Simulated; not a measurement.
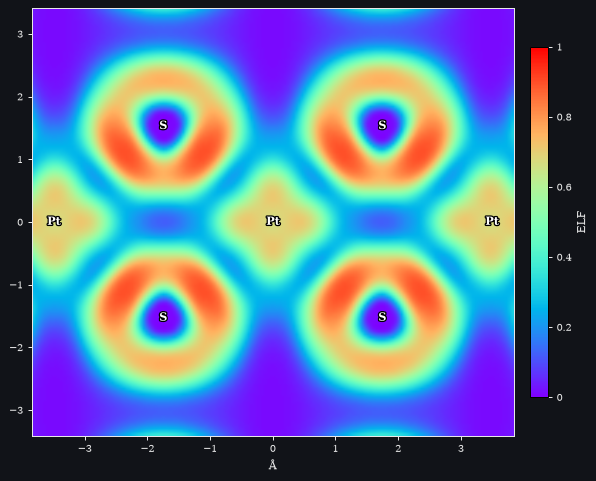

*PtS. Electron localisation function on the (100) plane of the conventional cell.*

Space group P4₂/mmc; a structure from a database of computed crystals, not necessarily the ambient phase; computed pressure about 3 GPa in this cell.

Method: Kohn-Sham DFT of a periodic cell, PBE, built-in PAW.

In a PAW calculation such maps are meaningful between the atoms, not at the nuclei.

Q: Read the bonding off the picture.

A: The plane passes through Pt and S nuclei.
Pt–S (2.32 Å): the ELF peaks at about 0.90 in the valence shell of S, 0.8 Å from its nucleus, and is about 0.45 at the midpoint.
The features right at Pt lie inside the PAW spheres, where the map follows smoothed inner orbitals and isn't to be read closely.

Time and hardware: a run of the PBE single point behind this (4 atoms in its input) needed 3.7 s of wall time on one thread of Intel Xeon at 2.3 GHz, with a peak memory of 0.4 GiB. The host was shared with other jobs. The program was a development build.
